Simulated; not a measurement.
# Optical absorption of CsCl by PBEsol, PBE and r²SCAN

CsCl in the cubic space group Pm3̄m, with a = 4.123 Å. The same cell was run with PBEsol, PBE and r²SCAN on 8 × 8 × 8 k-points with the bands interpolated in between, for independent particles. The plot shows ε₂.

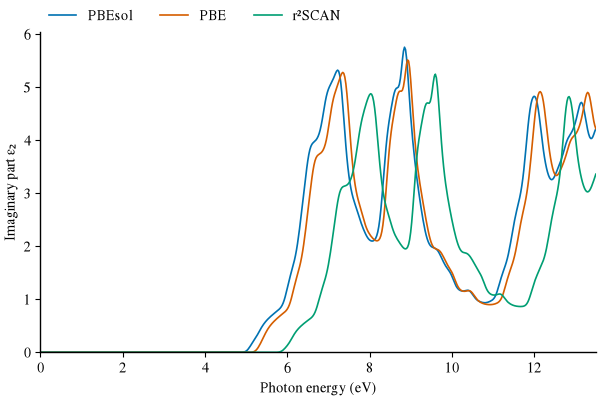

| functional | smallest vertical gap (eV) | ε∞ | one peak of ε₂ (eV) |
| --- | --- | --- | --- |
| PBEsol | 5.06 | 3.19 | 8.9 |
| PBE | 5.27 | 3.12 | 8.9 |
| r²SCAN | 5.90 | 2.91 | 9.6 |

r²SCAN opens the widest vertical gap, 5.90 eV, 0.84 eV more than PBEsol, and has the lowest ε∞. No excitons are included, and in a crystal with so wide a gap they dominate the measured onset. Local fields are left out. All of these functionals as a rule give too small a gap.

Unless a measurement is named, the values are calculated.

What the underlying runs cost (SCF, optical response and bands, CsCl, 2 atoms, k-mesh 6×6×6, dense mesh 8×8×8), all on 4 threads of Intel Xeon Platinum 8375C at 2.90GHz (Ice Lake), shared host:

| level | cutoff | wall time |
| --- | --- | --- |
| PBEsol | 420 eV | 4.5 s |
| r2SCAN | 500 eV | 8.5 s |
| PBE | 420 eV | 4.4 s |
